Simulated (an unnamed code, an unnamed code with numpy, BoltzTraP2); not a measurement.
# HBr: polar coupling, polarons and model mobilities

Estimate the carrier mobilities of HBr from masses, dielectric constants, phonons and deformation potentials. The cell was relaxed beforehand at this level; its volume lies 19.9 % under that of the starting entry.

Method: DFT LDA, scalar-relativistic, plane waves, PAW, in the unnamed code.

## (1) Set-up

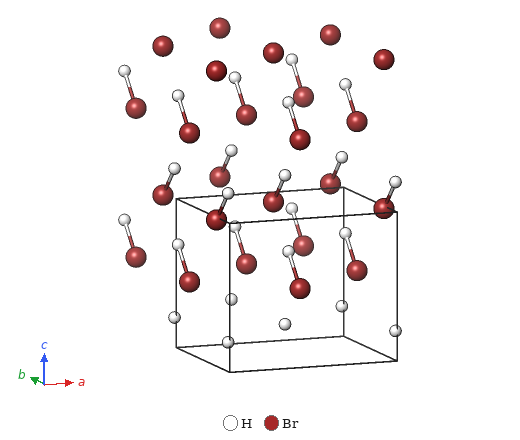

Start, viewed slightly off an axis; hydrogen white, bromine red. 1×2×2 cells are drawn. This picture shows the conventional cell, with its axes. Bonds to atoms that aren't drawn are left out. Some periodic images of atoms are drawn too.

## (2) Tighter thresholds

The runs that follow take small differences, which need a base closer to rest than an ordinary relaxation gives.

Input file input.yaml:

```yaml
crystal:
  lattice:
    - [2.9833871383, -2.4919280247, 0.0]
    - [2.9833871383, 2.4919280247, 0.0]
    - [0.0, 0.0, 5.0364781894]
  atoms:
    - { symbol: H, position: [0.0331880523, 0.9668119477, 0.8034208453] }
    - { symbol: H, position: [0.9668119477, 0.0331880523, 0.3034208453] }
    - { symbol: Br, position: [0.2489120594, 0.7510879406, 0.0175791547] }
    - { symbol: Br, position: [0.7510879406, 0.2489120594, 0.5175791547] }
kpoints:
  mp_grid: { grid: [6, 6, 6] }
hamiltonian:
  xc: lda
scf:
  occupations: { method: fixed }
output:
  forces: true
  stress: true
  eigenvalues: true
relax:
  adjacent_minimum: "off"
  f_tol: 0.001
  max_steps: 60
  cell: { stress_tol: 0.01 }
```

Run with:

```console
> dft run input.yaml --threads 2 --pin off --max-ram 5120MiB --backend cpu --events-out ev --progress --plain --runs-dir out
```

Numbers of over 12 decimals in the logs are rounded to 6 here.

Output:

```text
Engine: dft, x86_64-unknown-linux-gnu
Pseudopotentials: kind: paw
Pseudopotential: H, paw, valence charge 1, recommended cutoff 420 eV (normal), H.paw
Pseudopotential: Br, paw, valence charge 7, recommended cutoff 420 eV (normal), Br.paw
Functional definition: SPW92
  exchange = slater_x
  correlation = pw_c
Crystal: 4 atoms, lattice volume = 74.886 Å³
Basis set: ecut = 420 eV, 1461 PW (Γ)
[...]
cell:  # Å, volume = 74.8650 Å³
    - [2.982190, -2.490530, 0.0]
    - [2.982190, 2.490530, 0.0]
    - [0.0, 0.0, 5.039896]
  atoms:
    - { symbol: H, position: [0.033136, 0.966864, 0.803365] }
    - { symbol: H, position: [0.966864, 0.033136, 0.303365] }
    - { symbol: Br, position: [0.248890, 0.751110, 0.017635] }
    - { symbol: Br, position: [0.751110, 0.248890, 0.517635] }
[key lines of the parts left out:]
SCF converged after 8 iterations
Free energy (F): -5419.864841 eV
Fermi energy:    1.079018 eV
P = ⅓ Tr σ = -0.0013 GPa (-0.013 kbar)
```

It took 8.7 s on 2 threads of Intel Xeon 6975P-C (Granite Rapids), shared host; peak memory 0.42 GiB.

Little changed from the start: no atom moved by 0.005 Å and no cell edge by 0.1 %.

Numbers from this step:

| Property | Result |
| --- | --- |
| free energy | -5419.8648 eV |
| pressure | -0.001341 GPa |
| energy per atom | -1354.9662 eV |
| volume per atom | 18.72 Å³ |
| VBM k | 0, 0, 0 |
| CBM k | -0.5, -0.5, 0 |
| gap on the ground-state mesh | 4.315 eV |
| direct gap on the ground-state mesh | 4.400 eV |

## (3) Curvature at the band edges

Central differences along 13 directions give the curvature at each extremum. Two step lengths are used, which the caption names.

Input file input.yaml:

```yaml
crystal:
  lattice:
    - [2.9821900549, -2.4905302199, 0.0]
    - [2.9821900549, 2.4905302199, 0.0]
    - [0.0, 0.0, 5.0398964628]
  atoms:
    - { symbol: H, position: [0.033135531, 0.966864469, 0.8033649875] }
    - { symbol: H, position: [0.966864469, 0.033135531, 0.3033649875] }
    - { symbol: Br, position: [0.2488898217, 0.7511101783, 0.0176350125] }
    - { symbol: Br, position: [0.7511101783, 0.2488898217, 0.5176350125] }
kpoints:
  mp_grid: { grid: [6, 6, 6] }
hamiltonian:
  xc: lda
scf:
  occupations: { method: gaussian, width: 0.01 }
  n_extra_bands: 10
output:
  eigenvalues: true
  eigenstates:
    kpoints:
      - [-0.5, -0.5, 0.0]
      - [-0.496202958, -0.496202958, 0.0]
      - [-0.503171042, -0.496828958, 0.0]
      - [-0.5, -0.5, 0.006416995]
      - [-0.499557351, -0.495072821, 0.0]
      - [-0.495072821, -0.499557351, 0.0]
      - [-0.497315086, -0.497315086, 0.004537501]
      - [-0.497315086, -0.497315086, -0.004537501]
      [... 204 more points cut here ...]
checkpoint:
  read: start.run
  write: ck
  compress: false
  write_wavefunctions: false
  write_every: 100000
```

Output:

```text
[...]
Crystal: 4 atoms, lattice volume = 74.865 Å³
Basis set: ecut = 420 eV, 1461 PW (Γ)
Bands: 18, of which v1, the nominal top of the filled ones, is band 8 counted from 1 (7 counted from 0)
Symmetry: 4 space group operations
[...]
k-points: 52 of 216 (time reversal used)
[...]
--- Band table (eV; the first three rows and the last of 52) ---
  k-point 0: bands = [... 4 lower, 0.3927, 0.5664, 0.6222, 1.0790, 5.4791, 6.1749, 6.9156, 8.4410, ... 6 higher]
  k-point 1: bands = [... 4 lower, 0.2867, 0.3464, 0.4387, 1.0338, 6.0543, 6.4448, 7.3338, 8.5920, ... 6 higher]
  k-point 2: bands = [... 4 lower, -0.2591, -0.1074, 0.5646, 0.9091, 7.2378, 7.3089, 8.2225, 9.0453, ... 6 higher]
  k-point 51: bands = [... 4 lower, -0.9336, -0.9336, -0.7165, -0.7165, 7.6779, 7.6779, 9.4295, 9.4295, ... 6 higher]
[key lines of the parts left out:]
SCF converged after 7 iterations
Free energy (F): -5419.864841 eV
Fermi energy:    3.236642 eV
```

Elapsed: 8.4 s, on 2 threads; peak memory 0.43 GiB.

Numbers from this step:

| Quantity | Value |
| --- | --- |
| gap | 4.315 eV |
| least direct gap at the extrema | 4.400 eV |

Principal masses from central differences at 0.008 and 0.03 1/Å; none where several bands meet, where no mass tensor could be fitted or where the gap at the point is too small for a parabola. Band extrema:

```csv
band,point,k1,k2,k3,valleys in the zone,degeneracy,E - E_VBM (eV),direct gap there (eV),m1 (m_e),m2 (m_e),m3 (m_e),DOS mass of one valley (m_e),conductivity mass (m_e),non-parabolicity (1/eV)
conduction,Y,-0.5,-0.5,0,1,1,4.315,5.063,0.361,0.521,3.8,0.893,0.605,-
conduction,Γ,0,0,0,1,1,4.4,4.4,0.267,0.287,0.426,0.32,0.313,-
valence,Γ,0,0,0,1,1,0,4.4,0.363,3.62,3.68,1.69,0.907,-
valence,R,0,-0.5,-0.5,2,2,-0.394,5.462,-,-,-,-,-,-
```

The refined gap is 4.315 eV, within a few meV of the value on the ground-state mesh.

## (4) Deformation potentials

Levels of different cells share no zero. Differences between bands need none; single edges are taken against the potential at the nuclei.

This step: DFT LDA, scalar-relativistic, plane waves, PAW (unnamed code with numpy post-processing).

This step gave:

| Property | Result |
| --- | --- |
| conduction volume potential | 3.156 eV, from the electrostatic potential at the nuclei |
| valence volume potential | -1.853 eV, from the electrostatic potential at the nuclei |
| longitudinal constants | 14.2, 16.6, 25.2 GPa, along x, y and z of the run's Cartesian frame, ions relaxed |
| modulus for uniform scaling (Voigt) | 11.7 GPa |
| bulk modulus | 10.3 GPa |
| volume deformation potential of the gap | 5.009 eV, dE_gap/dlnV |
| pressure coefficient of the gap | -529.8 meV/GPa |

Central differences at +-0.005; hydro per unit volume strain; mean over a degenerate set; potential at the nuclei: smooth potential under a Gaussian of 0.2 Å, mean over atoms; neither reference gives absolute potentials. Deformation, by row:

```
strain        band  point  kx (Å⁻¹)  ky (Å⁻¹)  kz (Å⁻¹)  dE/d(strain), from the electrostatic potential at the nuclei (eV)  the same from the deepest semicore band (eV)  lowest branch less the mean (eV)  highest branch less the mean (eV)
 hydro  conduction      Y    -1.053         0         0                                                              3.156                                             -                                 -                                  -
 hydro  conduction      Γ         0         0         0                                                             -2.335                                             -                                 -                                  -
 hydro     valence      Γ         0         0         0                                                             -1.853                                             -                                 -                                  -
    xx  conduction      Y    -1.053         0         0                                                              2.224                                             -                                 -                                  -
    xx  conduction      Γ         0         0         0                                                             -1.648                                             -                                 -                                  -
    xx     valence      Γ         0         0         0                                                              -4.07                                             -                                 -                                  -
    yy  conduction      Y    -1.053         0         0                                                              3.498                                             -                                 -                                  -
    yy  conduction      Γ         0         0         0                                                             -2.001                                             -                                 -                                  -
    yy     valence      Γ         0         0         0                                                             -0.949                                             -                                 -                                  -
    zz  conduction      Y    -1.053         0         0                                                              4.175                                             -                                 -                                  -
    zz  conduction      Γ         0         0         0                                                              -3.17                                             -                                 -                                  -
    zz     valence      Γ         0         0         0                                                             -0.592                                             -                                 -                                  -
```

One per cent more volume, by uniform scaling, moves the gap of 4.32 eV by +50 meV.

## (5) Linear response at Γ

Polar scattering is set by the two dielectric constants and the longitudinal optical modes, which linear response at the zone centre gives.

This step: DFT LDA, scalar-relativistic, plane waves, PAW (unnamed code).

input.yaml, the sections that differ from step 3:

```yaml
scf:
  occupations: { method: fixed }
output:
  eigenvalues: true
phonons:
  method: dfpt
  dielectric: true
  rigid_motions: translations
# crystal, kpoints, hamiltonian: as in step 3
# checkpoint: removed
```

Output:

```text
[...]
Crystal: 4 atoms, lattice volume = 74.865 Å³
Basis set: ecut = 420 eV, 1461 PW (Γ), exchange–correlation on 54×54×72 points (8 copies of the dense FFT grid, shifted against one another)
Bands: 12, of which v1, the nominal top of the filled ones, is band 8 counted from 1 (7 counted from 0)
[... 1 set-up line as in the run before ...]
k-points: 112 of 216 (irreducible under 1 space group operation, time reversal used)
[...]
optical modes at Γ + LO–TO along q̂ = [1.0000, 0.0000, 0.0000]:
      ω (cm⁻¹)  modes    IR ((D/Å)²/amu)
[...]
optical modes at Γ + LO–TO along q̂ = [0.0000, 1.0000, 0.0000]:
      ω (cm⁻¹)  modes    IR ((D/Å)²/amu)
[...]
optical modes at Γ + LO–TO along q̂ = [0.0000, 0.0000, 1.0000]:
      ω (cm⁻¹)  modes    IR ((D/Å)²/amu)
[...]
511.22      1             0.5275
        812.63      1             0.2522
       1817.12      1            94.8432
       1846.23      1           192.6030
[key lines of the parts left out:]
SCF converged after 8 iterations
Free energy (F): -5419.864837 eV
Fermi energy:    1.079018 eV
```

It took 39 s on 2 threads; peak memory 0.7 GiB.

This step gave:

| Item | Value |
| --- | --- |
| point group | mm2 |

ε∞:

```
2.80 0.00 0.00
0.00 3.91 0.00
0.00 0.00 4.32
```

ε₀ (ions relaxed, fixed cell):

```
 2.86  0.00  0.00
 0.00  5.79  0.00
 0.00  0.00 14.96
```

Born charge (rows field, columns displacement) (e), principal values of the symmetric part by kind of site:

```csv
atom,atoms with these values,low,middle,high,mean
H1,2,0.08,0.11,2.49,0.89
Br3,2,-1.53,-1.05,-0.11,-0.89
```

In full for Br3:

```
-0.11  0.00  0.00
 0.00 -1.05 -0.06
 0.00  0.00 -1.53
```

Transverse modes. Infrared lines, with heights relative to the strongest:

```csv
position (cm⁻¹),label,"IR intensity ((D/A)^2/amu), degenerate modes summed, relative"
46,A2,0.0
99,A1,1.5
142,B2,0.4
449,A2,0.0
470,A1,0.3
511,B1,0.3
813,B2,0.1
1464,A1,100
1817,B2,50
```

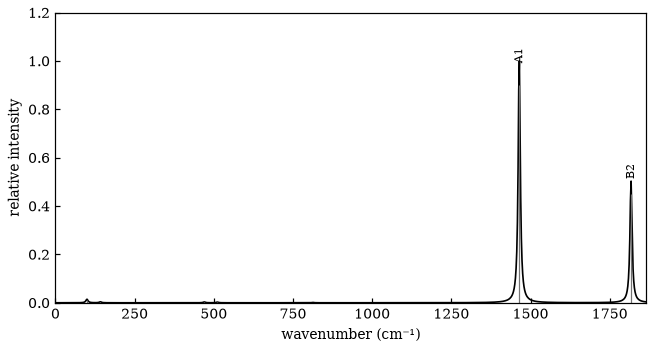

The infrared spectrum, broadened with Lorentzians of width 8 cm⁻¹; bars mark the lines.

No LO-TO term; unit eigenvectors of the mass-weighted matrix. The modes at Γ (shares of kinetic energy by element, %):

```csv
mode,frequency (cm⁻¹),symmetry,H %,Br %
1,0.0,-,1,99
2,0.0,-,1,99
3,0.0,-,1,99
4,46.0,A2,0,100
5,99.4,A1,1,99
6,141.8,B2,1,99
7,449.3,A2,100,0
8,470.0,A1,99,1
9,511.2,B1,99,1
10,812.6,B2,99,1
11,1464.2,A1,98,2
12,1817.1,B2,99,1
```

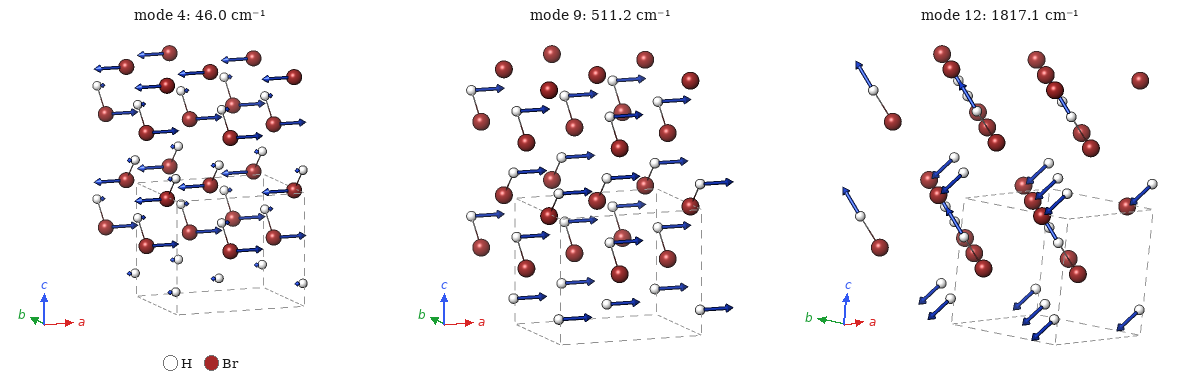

Displacement patterns of modes 4, 9 and 12 at Γ; arrows are exaggerated. Bonds to atoms that aren't drawn are left out. 1×2×2 conventional cells are drawn. Some periodic images of atoms are drawn too.

The ions raise the dielectric constant from 3.68 to 7.87, as means over the axes. At Γ itself the modes leave out the LO-TO term; with it the longitudinal polar modes lie above their transverse partners.

## (6) Models fed with these numbers

The masses and dielectric data now enter closed formulas: Feynman's polaron for polar coupling, and, with the potentials and the stiffness, relaxation times for acoustic, polar and impurity scattering.

This step: DFT LDA, scalar-relativistic, plane waves, PAW (unnamed code with numpy post-processing).

This step gave:

```
Fröhlich estimate of the gap shift : -444 meV, zero-point, weak-coupling estimate
```

Parabolic valleys; elastic rates added, polar scattering with in-scattering (Rode's ladder). Electrons at 300 K, model:

```
n = N_ionised (cm^-3)  mobility (cm²/Vs)  |S| (uV/K)  conductivity (S/cm)  power factor (uW/cm K²)
              1.00e15                180        1031               0.0289                   0.0307
              1.00e16                174         837                0.278                    0.195
              1.00e17                151         650                 2.41                     1.02
              1.00e18                103         473                 16.5                     3.69
              1.00e19               59.2         287                 94.8                     7.81
              1.00e20               34.1         106                  546                     6.15
```

Parabolic valleys; elastic rates added, polar scattering with in-scattering (Rode's ladder). Holes at 300 K, model:

```csv
n = N_ionised (cm^-3),mobility (cm²/Vs),|S| (uV/K),conductivity (S/cm),power factor (uW/cm K²)
1.00e15,124,1116,0.0198,0.0247
1.00e16,120,920,0.193,0.163
1.00e17,106,732,1.7,0.911
1.00e18,73.4,555,11.8,3.63
1.00e19,39.1,374,62.7,8.76
1.00e20,23.3,173,373,11.1
```

Isotropic Froehlich model, one effective LO mode; binding, v, w, mass and radius near 0 K, while the mobility takes v and w at 300 K. Polarons, by row:

| carrier | Froehlich alpha | alpha hw (meV) | Feynman binding energy (meV) | v | w | model mass v²/w² (band masses) | radius (Å) | Hellwarth mobility at 300 K (cm²/Vs) |
| --- | --- | --- | --- | --- | --- | --- | --- | --- |
| electron | 1.36 | 187 | 191 | 3.11 | 2.77 | 1.26 | 12 | 194 |
| hole | 1.87 | 257 | 265 | 3.18 | 2.69 | 1.4 | 7.38 | 83.4 |

300 K, model. Table of mobility by carriers; values in cm²/Vs:

```
carriers (cm^-3)  electron, mobility  hole, mobility
          1.0e15                 180             124
          1.0e16                 174             120
          1.0e17                 151             106
          1.0e18                 103            73.4
          1.0e19                59.2            39.1
          1.0e20                34.1            23.3
```

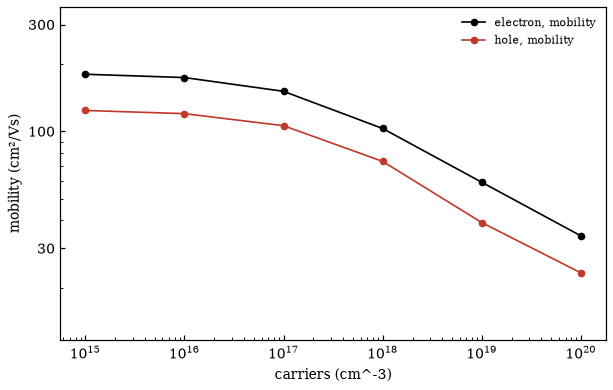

Mobility, plotted against carriers.

Models at n = N_ionised = 1e16 cm^-3; no intervalley or optical deformation scattering. The electron mobility by temperature; values in cm²/Vs:

```csv
temperature (K),Hellwarth polaron,acoustic,polar optical,impurity,total
100,2.9e6,1160,4.7e7,5370,748
150,21200,634,2.4e5,8680,502
200,1930,412,17300,12300,350
300,194,224,1210,20300,174
400,65.1,146,304,29200,90.9
500,34.7,104,126,38800,53
700,17.3,62.9,43.3,59900,24.4
```

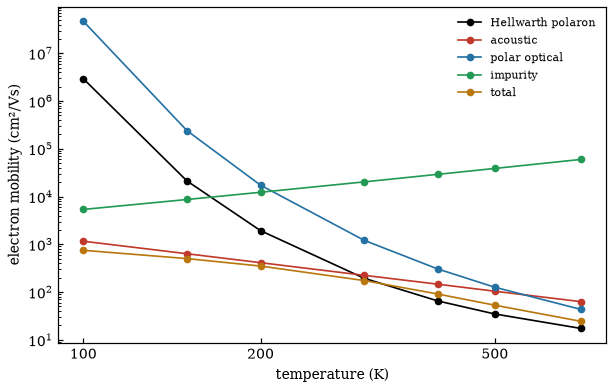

Electron mobility, plotted against temperature.

Models at n = N_ionised = 1e16 cm^-3; no intervalley or optical deformation scattering. The hole mobility by temperature; values in cm²/Vs:

```csv
temperature (K),Hellwarth polaron,acoustic,polar optical,impurity,total
100,1.3e6,871,2.3e7,4450,571
150,9140,474,1.2e5,7270,380
200,833,308,8380,10400,261
300,83.4,168,589,17300,120
400,27.9,109,147,25000,58
500,14.9,77.9,61.1,33300,32.1
700,7.45,47,21,51600,13.9
```

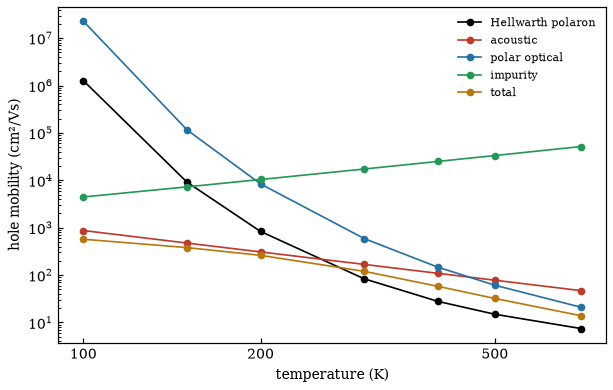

Hole mobility against temperature.

Formulas: α = (e²/4πε₀ħ)(1/ε∞ − 1/ε₀)√(m/2ħω) with the density-of-states mass of one valley; Feynman's variational v and w at temperature (Ōsaka), with Hellwarth's mobility on the conductivity mass; acoustic rate ∝ D² kT g(E)/C; Brooks–Herring impurities; elastic rates added at each energy, and the polar term solved with its in-scattering on Rode's ladder of energies E ± ħω; hydrogenic level 13.6 eV · m/ε₀² on the conductivity mass. The relaxation-time rows were computed again from the same inputs, since a first pass had left out the in-scattering and read low.

The models took:

| Quantity | Value |
| --- | --- |
| masses from | DFT LDA, scalar-relativistic, plane waves, PAW  |
| coupling from | DFT LDA, scalar-relativistic, plane waves, PAW  |
| ε∞ | 3.678  |
| ε static | 7.87  |
| LO energy | 137.4 meV, effective (Hellwarth-Biaggio B) |
| longitudinal modulus | 18.7 GPa |
| potential reference | electrostatic potential at the nuclei  |
| electron DOS mass | 0.893 m_e, one valley and band |
| electron conductivity mass | 0.605 m_e |
| electron valleys or bands | 1  |
| electron deformation potential | 3.16 eV (0.5 at least) |
| hole DOS mass | 1.69 m_e, one valley and band |
| hole conductivity mass | 0.907 m_e |
| hole valleys or bands | 1  |
| hole deformation potential | 1.85 eV (0.5 at least) |

## (7) Outcome

```yaml
electron_polaron: α = 1.36, binding 191 meV, Hellwarth mobility (polar modes) 194 cm²/Vs at 300 K
hole_polaron: α = 1.87, binding 265 meV, Hellwarth mobility (polar modes) 83.4 cm²/Vs at 300 K
electron_mobility_model_300_k_1e17_cm_minus3: 151 cm²/Vs
hole_mobility_model_300_k_1e17_cm_minus3: 106 cm²/Vs
froehlich_estimate_of_the_gap_shift: -444 meV, zero-point, weak-coupling estimate
```

In words: The relaxation-time mobilities include in-scattering, computed again from the inputs after a first pass without it. Both carriers couple with intermediate strength, and form large polarons of raised mass. The continuum model cannot tell whether a carrier traps itself on a few atoms, as holes do in many halides and oxides. Two models stand side by side: the polaron model dresses the carrier and counts polar modes alone, while the relaxation-time model keeps the bare mass and adds acoustic and impurity scattering, so their mobilities need not agree. Hellwarth's formula also reads low where kT is well under the phonon energy, by about 3kT/2ħω. For electrons at 300 K and 1e16 cm⁻³ the acoustic scattering limits the model's mobility. For holes at 300 K and 1e16 cm⁻³ the acoustic scattering limits the model's mobility. The pressure coefficient in the table follows from the strain along each axis, since pressure strains this cell unevenly. The masses differ strongly by direction, which one averaged mobility hides. These are closed-form models on parabolic, isotropic bands, good for trends. They leave out intervalley, optical deformation and piezoelectric scattering, so where polar coupling is weak the mobilities can be several times too high, for holes up to ten times. The order of the valleys is fragile: by their volume potentials in LDA the Γ valley drops below the Y valley at a volume change of about +1.5 %, while the starting entry lies at +24.8 %, beyond that point. Semilocal functionals usually give gaps that are too small, and light masses that are too light along with them. Spin–orbit coupling is left out, which can shift and split bands of the heavier elements. Below cubic symmetry pressure strains the axes unequally, so the pressure coefficient is built from the potentials along the axes and differs from −a/B.

[Launcher and loader lines and one remark on files are left out of these logs.]

[Logs are printed without paths, hosts, clocks, repeated set-up lines and the standing remarks that a program may print on its own settings, such as how far it seeks lower states.]

[Hosts, paths, dates, database ids (printed as entryN), source tags and the programs' standing remarks are cut or masked in the printed files.]
